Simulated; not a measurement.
# Energy along a hop: V_S in Al₂ZnS₄

An S vacancy in Al₂ZnS₄ (Fd3̄m), in a supercell of 56 atoms with charge +2. A path for an S atom between two relaxed sites was found by the nudged elastic band method with five images, the highest of which climbs to the saddle (PBEsol). Points are images; the line only guides the eye.

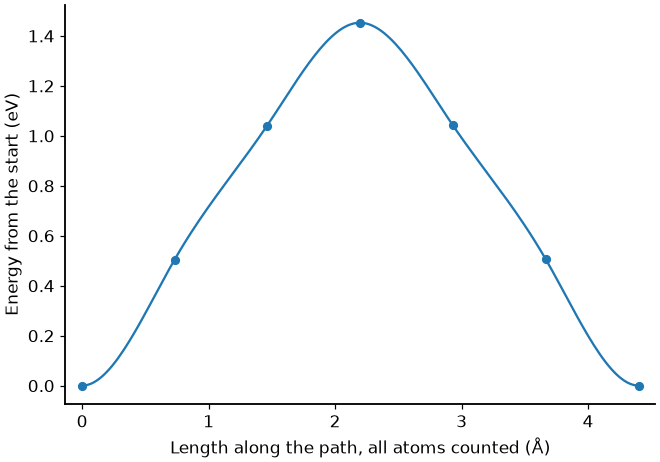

The barrier is 1.45 eV, the same both ways to within 0.01 eV. At the highest image the moving S atom is 2.26 Å from its nearest neighbour, an Al atom, against 2.31 Å from a Zn atom at the start. With an assumed attempt frequency of 10¹³ per second, that means practically no hops at 400 K. No image-charge correction is applied; it largely cancels along a path at fixed charge. Whether Al₂ZnS₄ takes this structure at room conditions isn't tested here.

Values given without a source come from calculations.

Measured cost: 14 min on 4 threads of Arm Neoverse V2, shared host (nudged elastic band, PBEsol, Al16Zn8S31, 55 atoms, charge +2, k-mesh 1×1×1, cutoff 420 eV).
